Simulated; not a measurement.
# CHS+ (triplet): wave-function methods side by side, def2-QZVPP

How much of the correlation energy of CHS+ (triplet) does each wave-function method recover here?

Method: def2-QZVPP, core rule «outside noble gas», up to 6 orbitals frozen; program: unnamed code, Gaussian basis.

Plan: UHF; ROHF; CCSD(T) on UHF.

2 further runs of the same task are left out: 2 set aside as unsound or not needed.

### 1 The system

The geometry is a PBE0/def2-TZVP stationary point (not a proven minimum) of the parent state, kept for this charge and spin.

3 atoms, charge 1, spin multiplicity 3.

Atoms are counted from 1 here; the program's logs count them from 0.

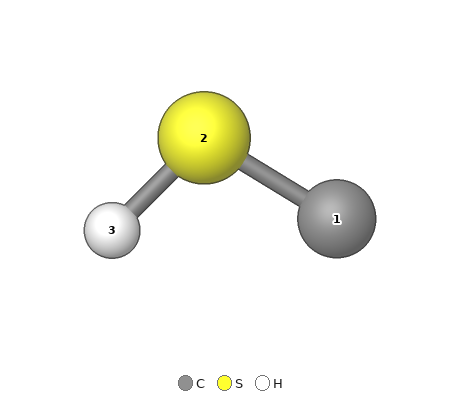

The geometry (carbon grey, sulfur yellow, hydrogen white); atoms are numbered from 1 in the order of the file.

In the tables R marks a restricted open-shell determinant and U an unrestricted one; energies count from the table's Hartree-Fock row.

### 2 UHF

File in.yaml:

```yaml
crystal:
  periodic: [false, false, false]
  atoms:
    - {symbol: C, position_ang: [0.000000, 0.080818, 1.206103]}
    - {symbol: S, position_ang: [0.000000, -0.069018, -0.424614]}
    - {symbol: H, position_ang: [0.000000, 1.232583, -0.864020]}
basis:
  gaussian: {orbitals: "def2-QZVPP.json"}
total_charge: 1
magnetization: {spin_polarized: true, initial_magnetization: 2}
hamiltonian: {xc: hf}
output: {orbitals: {seedname: orbitals}}
```

Launch:

```console
$ dft run in.yaml --threads 1 --pin off --events-out ev --progress --plain --max-ram 2393MiB
```

The program printed:

```text
Functional definition: HF
  name "HF"
  cite "Fock, Z. Phys. 61, 126 (1930) doi:10.1007/BF01340294"
  parent pbe
  exchange = exact_x
  correlation = 0
699 factors; their error is unknown
mean field evaluation 1: about -11849.7112 eV, gradient 1.2e1 eV
mean field evaluation 2: about -11851.0125 eV, gradient 5.5e0 eV
mean field evaluation 4: about -11851.5713 eV, gradient 1.6e0 eV
mean field evaluation 8: about -11851.8389 eV, gradient 9.1e-1 eV
mean field evaluation 16: about -11852.0407 eV, gradient 8.5e-2 eV
mean field evaluation 32: about -11844.8112 eV, gradient 1.4e1 eV
mean field evaluation 64: about -11851.9791 eV, gradient 1.6e-1 eV
mean field -11852.04086158 eV, -435.5544680612 hartree, gradient 2.3e-5 eV, S^2 2.468890; 0 other end points of the search recorded, 0 dependent functions left out
reference -11852.04086158 eV, -435.5544680612 hartree; 12, 10 occupied and 145, 147 virtual orbitals, 699 factors
Total energy: -11852.04086158 eV, -435.5544680612 hartree
```

Wall time 4.9 s (1 thread of Arm Neoverse V1, shared host).

From the report: ⟨S²⟩ of the determinant 2.469 (pure triplet: 2.00).

### 3 ROHF

Edit in.yaml of step 2 so:

```diff
@@ -9,3 +9,3 @@
 total_charge: 1
-magnetization: {spin_polarized: true, initial_magnetization: 2}
+magnetization: {spin_polarized: false, initial_magnetization: 2}
 hamiltonian: {xc: hf}
```

The command is unchanged.

The program printed:

```text
Functional definition: HF
  name "HF"
  cite "Fock, Z. Phys. 61, 126 (1930) doi:10.1007/BF01340294"
  parent pbe
  exchange = exact_x
  correlation = 0
699 factors; their error is unknown
mean field evaluation 1: about -11849.7388 eV, gradient 1.4e1 eV
mean field evaluation 2: about -11850.9489 eV, gradient 6.0e0 eV
mean field evaluation 4: about -11851.4580 eV, gradient 1.3e0 eV
mean field evaluation 8: about -11851.4747 eV, gradient 1.3e-1 eV
mean field evaluation 16: about -11849.7992 eV, gradient 1.4e1 eV
mean field evaluation 32: about -11850.0841 eV, gradient 4.1e0 eV
mean field evaluation 64: about -11851.5343 eV, gradient 8.4e-2 eV
mean field -11851.53433528 eV, -435.5358535630 hartree, gradient 3.4e-5 eV, S^2 2.000000; 0 other end points of the search recorded, 0 dependent functions left out
reference -11851.53433528 eV, -435.5358535630 hartree; 12, 10 occupied and 145, 147 virtual orbitals, 699 factors
Total energy: -11851.53433528 eV, -435.5358535630 hartree
```

It took 3.8 s on 1 thread of Arm Neoverse V1, shared host; peak memory 0.28 GiB.

### 4 CCSD(T) on UHF

Edit in.yaml of step 3 so:

```diff
@@ -9,4 +9,3 @@
 total_charge: 1
-magnetization: {spin_polarized: false, initial_magnetization: 2}
-hamiltonian: {xc: hf}
-output: {orbitals: {seedname: orbitals}}
+magnetization: {spin_polarized: true, initial_magnetization: 2}
+correlation: {method: ccsd_t, electrons: outside_noble_gas}
```

Launch:

```console
$ dft run in.yaml --threads 4 --pin off --events-out ev --progress --plain --max-ram 9574MiB
```

The program printed, shortened:

```text
Functional definition: HF
  name "HF"
  cite "Fock, Z. Phys. 61, 126 (1930) doi:10.1007/BF01340294"
  parent pbe
[...]
942 factors; integrals over basis functions are off by at most 1.2e-3 eV
[...]
mean field -11852.04097769 eV, -435.5544723282 hartree, gradient 2.9e-6 eV, S^2 2.468890; 11 other end points of the search recorded, 0 dependent functions left out
determinant -11852.04097769 eV, -435.5544723282 hartree, with singles and doubles -11859.86979574 eV, -435.8421760851 hartree
determinant -11850.20467491 eV, -435.4869894458 hartree, with singles and doubles -11858.30771622 eV, -435.7847707214 hartree
determinant -11850.10287033 eV, -435.4832481965 hartree, with singles and doubles -11858.16159931 eV, -435.7794010240 hartree
determinant -11849.74212939 eV, -435.4699912115 hartree, with singles and doubles -11857.34935652 eV, -435.7495516522 hartree
determinant -11849.72216867 eV, -435.4692576685 hartree, with singles and doubles -11857.36099633 eV, -435.7499794070 hartree
determinant -11849.53351656 eV, -435.4623248312 hartree, with singles and doubles -11857.48882797 eV, -435.7546771332 hartree
6 core orbitals not correlated: weight in the atoms' cores, before any rotation towards them, 1.000 or more for the frozen orbitals, at most 0.000 for the correlated occupied ones
reference -11852.04097769 eV, -435.5544723282 hartree; 6, 4 occupied and 145, 147 virtual orbitals, 942 factors
second order -6.60963883 eV of doubles, -0.00000000 eV of singles
cycle   1  -7.68315059 eV  change   -7.1e-1 eV  update   2.5e-2
[...]
cycle  13  -7.75082949 eV  change   -4.6e-6 eV  update   3.9e-6
perturbative correction -0.44446820 eV, -0.0163339051 hartree
Total energy: -11860.23627538 eV, -435.8556439635 hartree
```

It took 21 s on 4 threads of Arm Neoverse V1, shared host; peak memory 1.6 GiB.

From the report: ⟨S²⟩ of the determinant 2.469 (pure triplet: 2.00); correlation -8.1953 eV; T1 0.068; largest double amplitude 0.12.

### 5 All levels against the top one

No level here is safe as a reference; UCCSD(T) serves as a yardstick only. Rows without a time come out of other runs: HF, MP2 and CCSD of CCSD(T), CCSDT of CCSDT(Q).

Differences are taken before rounding.

| method | energy from the lowest ROHF (kcal/mol) | from UCCSD(T) (kcal/mol) | time |
| --- | --- | --- | --- |
| ROHF | 0.00 | +200.67 |  |
| UHF | -11.68 | +188.99 |  |
| UMP2 | -164.11 | +36.57 |  |
| UCCSD | -190.42 | +10.25 |  |
| UCCSD(T) | -200.67 | 0 | 21 s |

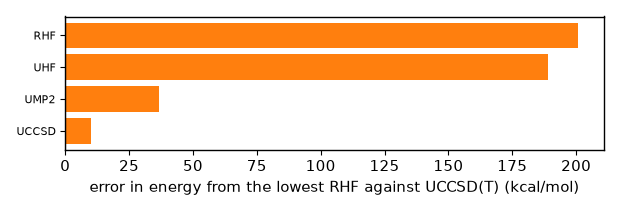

How far each level lands from UCCSD(T).

### 6 What came out

```
                    quantity            value
UCCSD(T) from the ROHF energy       -8.7019 eV
          UMP2 from UCCSD(T)  +36.57 kcal/mol
```

**Reading.** Warnings: spin contamination.
